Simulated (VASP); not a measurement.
# Which magnetic order does GaCo take?, part 2 of 5

Is GaCo a ferromagnet or an antiferromagnet at this level? The start is a cell from a database of measured crystal structures.

VASP 6.6.1, plane waves and PAW; the level of theory is named at each step.

So far: The starting structure; Relax in the ferromagnetic state.

## 2. Relax in the ferromagnetic state (continued)

Level of this step: SCAN, spin-polarised from a ferromagnetic start; plane waves and PAW (Ga, Co) (VASP).

OUTCAR, selected parts (step 2):

```text
ion  position               nearest neighbor table
   1  0.250  0.250  0.250-   9 2.49  10 2.49  11 2.49  12 2.49  13 2.49  14 2.49  15 2.49  16 2.49
                             5 2.88   2 2.88   3 2.88   2 2.88   3 2.88   5 2.88
   2  0.250  0.250  0.750-   9 2.49  10 2.49  11 2.49  12 2.49  13 2.49  14 2.49  15 2.49  16 2.49
                             6 2.88   1 2.88   4 2.88   1 2.88   4 2.88   6 2.88
   3  0.250  0.750  0.250-   9 2.49  10 2.49  11 2.49  12 2.49  13 2.49  14 2.49  15 2.49  16 2.49
                             7 2.88   1 2.88   4 2.88   4 2.88   1 2.88   7 2.88
   4  0.250  0.750  0.750-   9 2.49  10 2.49  11 2.49  12 2.49  13 2.49  14 2.49  15 2.49  16 2.49
                             8 2.88   2 2.88   3 2.88   3 2.88   2 2.88   8 2.88
   5  0.750  0.250  0.250-   9 2.49  10 2.49  11 2.49  12 2.49  13 2.49  14 2.49  15 2.49  16 2.49
                             7 2.88   1 2.88   6 2.88   6 2.88   7 2.88   1 2.88
   6  0.750  0.250  0.750-   9 2.49  10 2.49  11 2.49  12 2.49  13 2.49  14 2.49  15 2.49  16 2.49
                             8 2.88   2 2.88   5 2.88   5 2.88   8 2.88   2 2.88
   7  0.750  0.750  0.250-   9 2.49  10 2.49  11 2.49  12 2.49  13 2.49  14 2.49  15 2.49  16 2.49
                             8 2.88   3 2.88   5 2.88   8 2.88   5 2.88   3 2.88
   8  0.750  0.750  0.750-   9 2.49  10 2.49  11 2.49  12 2.49  13 2.49  14 2.49  15 2.49  16 2.49
                             7 2.88   4 2.88   6 2.88   7 2.88   6 2.88   4 2.88
   9  0.000  0.000  0.000-   1 2.49   2 2.49   3 2.49   4 2.49   5 2.49   6 2.49   7 2.49   8 2.49
                            10 2.88  11 2.88  13 2.88  10 2.88  11 2.88  13 2.88
  10  0.000  0.000  0.500-   1 2.49   2 2.49   3 2.49   4 2.49   5 2.49   6 2.49   7 2.49   8 2.49
                             9 2.88  12 2.88  14 2.88   9 2.88  12 2.88  14 2.88
  11  0.000  0.500  0.000-   1 2.49   2 2.49   3 2.49   4 2.49   5 2.49   6 2.49   7 2.49   8 2.49
                             9 2.88  12 2.88  15 2.88  12 2.88   9 2.88  15 2.88
  12  0.000  0.500  0.500-   1 2.49   2 2.49   3 2.49   4 2.49   5 2.49   6 2.49   7 2.49   8 2.49
                            10 2.88  11 2.88  16 2.88  11 2.88  10 2.88  16 2.88
  13  0.500  0.000  0.000-   1 2.49   2 2.49   3 2.49   4 2.49   5 2.49   6 2.49   7 2.49   8 2.49
                             9 2.88  14 2.88  15 2.88  14 2.88  15 2.88   9 2.88
  14  0.500  0.000  0.500-   1 2.49   2 2.49   3 2.49   4 2.49   5 2.49   6 2.49   7 2.49   8 2.49
                            10 2.88  13 2.88  16 2.88  13 2.88  16 2.88  10 2.88
  15  0.500  0.500  0.000-   1 2.49   2 2.49   3 2.49   4 2.49   5 2.49   6 2.49   7 2.49   8 2.49
                            11 2.88  13 2.88  16 2.88  16 2.88  13 2.88  11 2.88
  16  0.500  0.500  0.500-   1 2.49   2 2.49   3 2.49   4 2.49   5 2.49   6 2.49   7 2.49   8 2.49
                            12 2.88  14 2.88  15 2.88  15 2.88  14 2.88  12 2.88

  LATTYP: Found a simple cubic cell.
 ALAT       =     5.7560000000

 Subroutine GETGRP returns: Found 48 space group operations
 (whereof 48 operations were pure point group operations)

The static configuration has the point symmetry O_h .

 Found      4 irreducible k-points:

   k-points           NKPTS =      4   k-points in BZ     NKDIM =      4   number of bands    NBANDS=     82

   dimension x,y,z NGX =    36 NGY =   36 NGZ =   36
   dimension x,y,z NGXF=    72 NGYF=   72 NGZF=   72

   ENCUT  =  350.0 eV  25.72 Ry    5.07 a.u.   8.78  8.78  8.78*2*pi/ulx,y,z

   NELECT =      96.0000    total number of electrons

 k-points in reciprocal lattice and weights: Automatic mesh
   0.00000000  0.00000000  0.00000000       0.037
   0.33333333  0.00000000  0.00000000       0.222
   0.33333333  0.33333333  0.00000000       0.444
   0.33333333  0.33333333  0.33333333       0.296

 average (electrostatic) potential at core
       1 -12.7217       2 -12.7217       3 -12.7217       4 -12.7217       5 -12.7217
       6 -12.7217       7 -12.7217       8 -12.7217       9 -85.2865      10 -85.2865
      11 -85.2865      12 -85.2865      13 -85.2865      14 -85.2865      15 -85.2865
      16 -85.2865

 E-fermi :   7.7510

 spin component 1
 k-point     1 :       0.0000    0.0000    0.0000
  band No.  band energies     occupation
    ...
     49       7.3207      1.00000
     50       7.3213      1.00000
     51       7.7155      0.96321
     52       7.7160      0.96016
     53       7.7160      0.96004
     54       9.5645      0.00000
     55      10.5334      0.00000
     56      10.5335      0.00000
     57      10.5335      0.00000
     58      11.3699      0.00000
    ...

 k-point     2 :       0.3333    0.0000    0.0000
  band No.  band energies     occupation
    ...
     48       7.3123      1.00000
     49       7.5332      1.00000
     50       7.5336      1.00000
     51       7.6918      1.03519
     52       7.6922      1.03505
     53       8.0734     -0.00000
     54       9.4540      0.00000
     55       9.4540      0.00000
     56      10.0390      0.00000
     57      10.4340      0.00000
    ...

 k-point     3 :       0.3333    0.3333    0.0000
  band No.  band energies     occupation
    ...
     43       6.7453      1.00000
     44       6.7454      1.00000
     45       6.7614      1.00000
     46       7.0001      1.00000
     47       7.0001      1.00000
     48       7.7534      0.46007
     49       7.7722      0.17395
     50       7.7722      0.17391
     51       8.1601     -0.00000
     52       8.3074     -0.00000
    ...

 k-point     4 :       0.3333    0.3333    0.3333
  band No.  band energies     occupation
    ...
     45       6.4958      1.00000
     46       6.4960      1.00000
     47       6.4960      1.00000
     48       6.7075      1.00000
     49       8.7229     -0.00000
     50       8.7231     -0.00000
     51       8.7232     -0.00000
     52       8.9415      0.00000
     53       8.9415      0.00000
     54       8.9417      0.00000
    ...

 spin component 2
 k-point     1 :       0.0000    0.0000    0.0000
  band No.  band energies     occupation
    ...
     41       7.0296      1.00000
     42       7.0301      1.00000
     43       7.0376      1.00000
     44       7.0377      1.00000
     45       7.0381      1.00000
     46       8.3276     -0.00000
     47       8.3290     -0.00000
     48       8.3301     -0.00000
     49       8.3713     -0.00000
     50       8.3743     -0.00000
    ...

 k-point     2 :       0.3333    0.0000    0.0000
  band No.  band energies     occupation
    ...
     42       7.0319      1.00000
     43       7.0358      1.00000
     44       7.3813      1.00000
     45       7.3816      1.00000
     46       7.4456      1.00000
     47       8.3386     -0.00000
     48       8.3607     -0.00000
     49       8.5090     -0.00000
     50       8.5105     -0.00000
     51       8.6472     -0.00000
    ...

  Total       -0.0947003     -0.0947003     -0.0947003     -0.0000000      0.0000000      0.0000000
  in kB       -0.8399912     -0.8399912     -0.8399912     -0.0000000      0.0000000      0.0000000
  external PRESSURE =      -0.8399912 kB  Pullay stress =       0.0000000 kB

  energy-cutoff  :      350.00
  volume of cell :      180.63
      direct lattice vectors                 reciprocal lattice vectors
     5.652784066  0.000000000  0.000000000     0.176903980  0.000000000 -0.000000000
    -0.000000000  5.652784066  0.000000000    -0.000000000  0.176903980  0.000000000
     0.000000000  0.000000000  5.652784066    -0.000000000 -0.000000000  0.176903980

 POSITION                                       TOTAL-FORCE (eV/Angst)
 -----------------------------------------------------------------------------------
      1.41320      1.41320      1.41320         0.000000      0.000000      0.000000
      1.41320      1.41320      4.23959         0.000000      0.000000      0.000000
      1.41320      4.23959      1.41320         0.000000      0.000000     -0.000000
      1.41320      4.23959      4.23959        -0.000000      0.000000     -0.000000
      4.23959      1.41320      1.41320        -0.000000      0.000000     -0.000000
      4.23959      1.41320      4.23959        -0.000000      0.000000     -0.000000
      4.23959      4.23959      1.41320        -0.000000      0.000000      0.000000
      4.23959      4.23959      4.23959        -0.000000     -0.000000     -0.000000
      0.00000      0.00000      0.00000        -0.000000     -0.000000      0.000000
      0.00000      0.00000      2.82639         0.000000      0.000000      0.000000
     -0.00000      2.82639      0.00000         0.000000      0.000000     -0.000000
      0.00000      2.82639      2.82639        -0.000000      0.000000      0.000000
      2.82639      0.00000      0.00000        -0.000000      0.000000     -0.000000
      2.82639      0.00000      2.82639         0.000000     -0.000000     -0.000000
      2.82639      2.82639      0.00000        -0.000000     -0.000000     -0.000000
      2.82639      2.82639      2.82639         0.000000     -0.000000     -0.000000
 -----------------------------------------------------------------------------------
    total drift:                                0.000000      0.000000      0.000000

  FREE ENERGIE OF THE ION-ELECTRON SYSTEM (eV)
  ---------------------------------------------------
  free  energy   TOTEN  =      -272.7826883312 eV

  energy  without entropy=     -272.7776157259  energy(sigma->0) =     -272.78099746

 reached required accuracy - stopping structural energy minimisation

 total charge
# of ion       s       p       d       tot
------------------------------------------
    1        1.073   1.481   0.278   2.831
    2        1.073   1.481   0.278   2.831
    3        1.073   1.481   0.278   2.831
    4        1.073   1.481   0.278   2.831
    5        1.073   1.481   0.278   2.831
    6        1.073   1.481   0.278   2.831
    7        1.073   1.481   0.278   2.831
    8        1.073   1.481   0.278   2.831
    9        0.419   0.519   7.509   8.447
   10        0.419   0.519   7.509   8.447
   11        0.419   0.519   7.509   8.447
   12        0.419   0.519   7.509   8.447
   13        0.419   0.519   7.509   8.447
   14        0.419   0.519   7.509   8.447
   15        0.419   0.519   7.509   8.447
   16        0.419   0.519   7.509   8.447
--------------------------------------------------
tot         11.930  16.003  62.292  90.226

 magnetization (x)
# of ion       s       p       d       tot
------------------------------------------
    1       -0.005  -0.029  -0.018  -0.053
    2       -0.005  -0.029  -0.018  -0.053
    3       -0.005  -0.029  -0.018  -0.053
    4       -0.005  -0.029  -0.018  -0.053
    5       -0.005  -0.029  -0.018  -0.053
    6       -0.005  -0.029  -0.018  -0.053
    7       -0.005  -0.029  -0.018  -0.053
    8       -0.005  -0.029  -0.018  -0.053
    9       -0.005  -0.017   0.338   0.316
   10       -0.005  -0.017   0.338   0.316
   11       -0.005  -0.017   0.338   0.316
   12       -0.005  -0.017   0.338   0.316
   13       -0.005  -0.017   0.338   0.316
   14       -0.005  -0.017   0.338   0.316
   15       -0.005  -0.017   0.338   0.316
   16       -0.005  -0.017   0.338   0.316
--------------------------------------------------
tot         -0.083  -0.369   2.559   2.107

[... 2 further parts left out ...]
```

CONTCAR:

```
GaCo
   1.00000000000000
     5.6527840663272162    0.0000000000000000    0.0000000000000000
    -0.0000000000000000    5.6527840663272162    0.0000000000000000
     0.0000000000000000    0.0000000000000000    5.6527840663272162
  Ga              Co
     8     8
Direct
     0.2500000000000000    0.2500000000000000    0.2500000000000000
     0.2500000000000000    0.2500000000000000    0.7500000000000000
     0.2500000000000000    0.7500000000000000    0.2500000000000000
     0.2500000000000000    0.7500000000000000    0.7500000000000000
     0.7500000000000000    0.2500000000000000    0.2500000000000000
     0.7500000000000000    0.2500000000000000    0.7500000000000000
     0.7500000000000000    0.7500000000000000    0.2500000000000000
     0.7500000000000000    0.7500000000000000    0.7500000000000000
     0.0000000000000000    0.0000000000000000    0.0000000000000000
     0.0000000000000000    0.0000000000000000    0.5000000000000000
     0.0000000000000000    0.5000000000000000    0.0000000000000000
     0.0000000000000000    0.5000000000000000    0.5000000000000000
     0.5000000000000000    0.0000000000000000    0.0000000000000000
     0.5000000000000000    0.0000000000000000    0.5000000000000000
     0.5000000000000000    0.5000000000000000    0.0000000000000000
     0.5000000000000000    0.5000000000000000    0.5000000000000000
```

The magnetic state follows from one typed start and may not be the lowest. The k-mesh is coarse for a metal. SCAN-type functionals tend to overstate the moments of itinerant magnets. The PAW data sets were made with PBE, which is usual practice but a small mismatch for other functionals. The data set Ga keeps the semicore shell frozen, which is cheaper and a little less accurate. The run keeps the 48 symmetry operations of its start, so it cannot find a distortion of lower symmetry.

Step by step:

```csv
step,energy less that of the first step (eV),largest force (eV/Å),pressure (GPa),volume (Å³)
1,0.0000,0.0000,-9.93,190.71
2,-0.2521,0.0000,7.54,174.85
3,-0.3626,0.0000,0.63,180.04
4,-0.3615,0.0000,-0.08,180.63
```

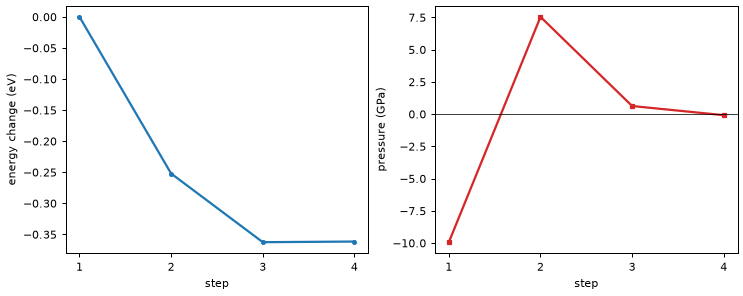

Energy and pressure along the relaxation.

```csv
cell as run,before,after,change
a (Å),5.756,5.653,-1.8 %
b (Å),5.756,5.653,-1.8 %
c (Å),5.756,5.653,-1.8 %
volume (Å³/atom),11.92,11.29,-5.3 %
```

Final coordinates:

```cif
data_structure
_symmetry_space_group_name_H-M 'P 1'
_symmetry_Int_Tables_number 1
_cell_length_a 5.6528
_cell_length_b 5.6528
_cell_length_c 5.6528
_cell_angle_alpha 90.000
_cell_angle_beta 90.000
_cell_angle_gamma 90.000
_cell_volume 180.63
loop_
_atom_site_label
_atom_site_type_symbol
_atom_site_fract_x
_atom_site_fract_y
_atom_site_fract_z
_atom_site_occupancy
Ga1 Ga 0.25000 0.25000 0.25000 1
Ga2 Ga 0.25000 0.25000 0.75000 1
Ga3 Ga 0.25000 0.75000 0.25000 1
Ga4 Ga 0.25000 0.75000 0.75000 1
Ga5 Ga 0.75000 0.25000 0.25000 1
Ga6 Ga 0.75000 0.25000 0.75000 1
Ga7 Ga 0.75000 0.75000 0.25000 1
Ga8 Ga 0.75000 0.75000 0.75000 1
Co9 Co 0.00000 0.00000 0.00000 1
Co10 Co 0.00000 0.00000 0.50000 1
Co11 Co 0.00000 0.50000 0.00000 1
Co12 Co 0.00000 0.50000 0.50000 1
Co13 Co 0.50000 0.00000 0.00000 1
Co14 Co 0.50000 0.00000 0.50000 1
Co15 Co 0.50000 0.50000 0.00000 1
Co16 Co 0.50000 0.50000 0.50000 1
```

This step gave:

* electronic steps: 54
* electrons: 96
* free energy (TOTEN): -272.7827 eV
* energy at zero smearing: -272.7810 eV
* Fermi energy: 7.751 eV
* moment of the cell, from the last line of the log: 2 μB
* metallic: yes

Spin moment in the PAW sphere by atom:

```csv
atom,spin moment in the PAW sphere (μB)
Ga1,-0.053
Ga2,-0.053
Ga3,-0.053
Ga4,-0.053
Ga5,-0.053
Ga6,-0.053
Ga7,-0.053
Ga8,-0.053
Co9,0.316
Co10,0.316
Co11,0.316
Co12,0.316
Co13,0.316
Co14,0.316
Co15,0.316
Co16,0.316
```

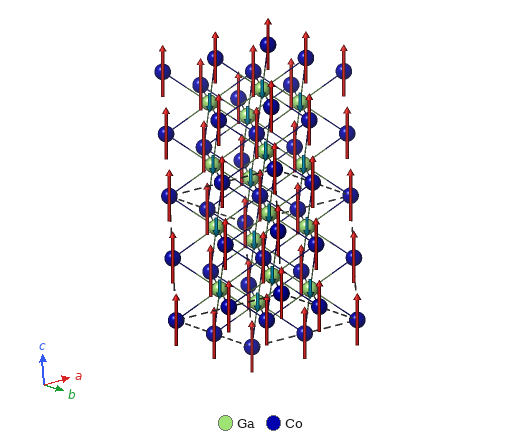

Spin moment in the PAW sphere as arrows, the longest 0.316 μB. Up and down stand for the sign. Arrows give size and sign along the axis of quantisation, drawn up and down the page. Each arrow also spans its atom, so small moments look longer than they are. The two directions have two colours. 1×1×2 cells are drawn. Some periodic images of atoms are drawn too.

The run ended after 4 ionic steps, 0.362 eV below its first step, once forces and stress met EDIFFG = -0.02.

Wall times in the study that this comes from, which may hold more runs than are used here (VASP, GaCo, 16 atoms, k-mesh 3×3×3, cutoff 350 eV), all on 2 MPI ranks of AMD EPYC 9R45 (Zen 5), shared host:

| run | level | runs | wall time |
| --- | --- | --- | --- |
| cell relaxation | SCAN, spin-polarised | 1 | 6.9 min |
| SCF | SCAN, spin-polarised | 5 | 2.3 to 5.9 min each |
| SCF | SCAN | 1 | 75 s |

[end of part 2 of 5]

[Lines on the potential files, build, host, timing and source positions are cut from VASP's logs without a mark.]

[Logs are printed without paths, hosts, clocks, repeated set-up lines and the standing remarks that a program may print on its own settings, such as how far it seeks lower states.]

[Hosts, paths, dates, database ids (printed as entryN), source tags and the programs' standing remarks are cut or masked in the printed files.]

[Runs that stopped without an error message from VASP are left out.]

[In band tables of VASP the shares of atoms and orbitals are scaled to a sum of 1 inside the atoms' spheres.]
